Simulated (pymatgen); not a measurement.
# Rb₂RhF₆: powder lines when the lattice is scaled

Rb₂RhF₆ in the trigonal space group P3̄m1, a = 5.907 Å and c = 4.767 Å (computed by DFT). Kinematic patterns for Ag Kα radiation (0.5609 Å), computed for this cell and for copies with all axes scaled by −1.0 % and +2.0 %.

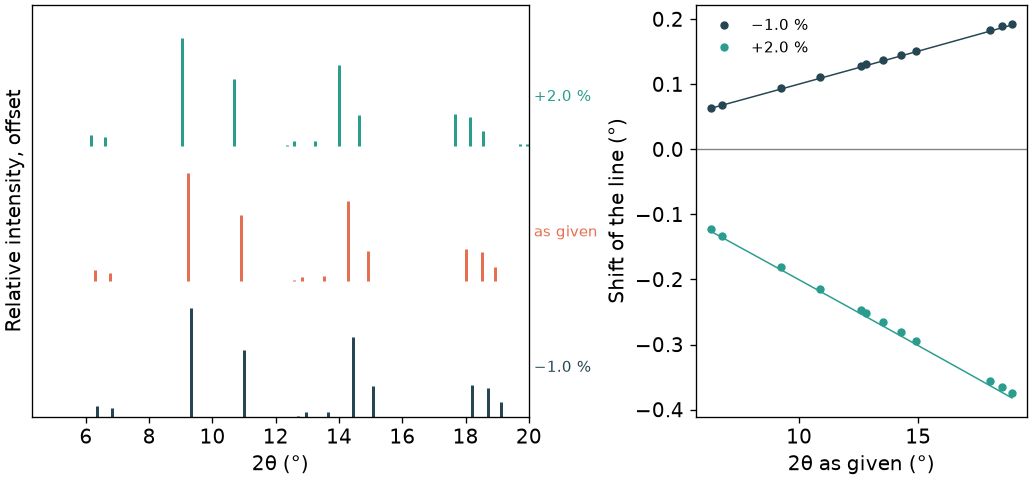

When every axis grows by 2.0 %, (100) at 6.29° moves by −0.12° and (300) at 18.93° by −0.37°. Differentiating Bragg's law gives Δ(2θ) = −2 tan θ · Δd/d (the curves on the right), so the same strain shifts lines at high angles most. That's why lattice constants are best taken from them. Whether Rb₂RhF₆ takes this structure at room conditions isn't tested here.

What the underlying runs cost (pymatgen, X-ray powder pattern, Rb2RhF6): 3 runs, 4 to 4.2 s each, on 1 thread of Intel Xeon Platinum 8375C at 2.90GHz (Ice Lake), shared host.
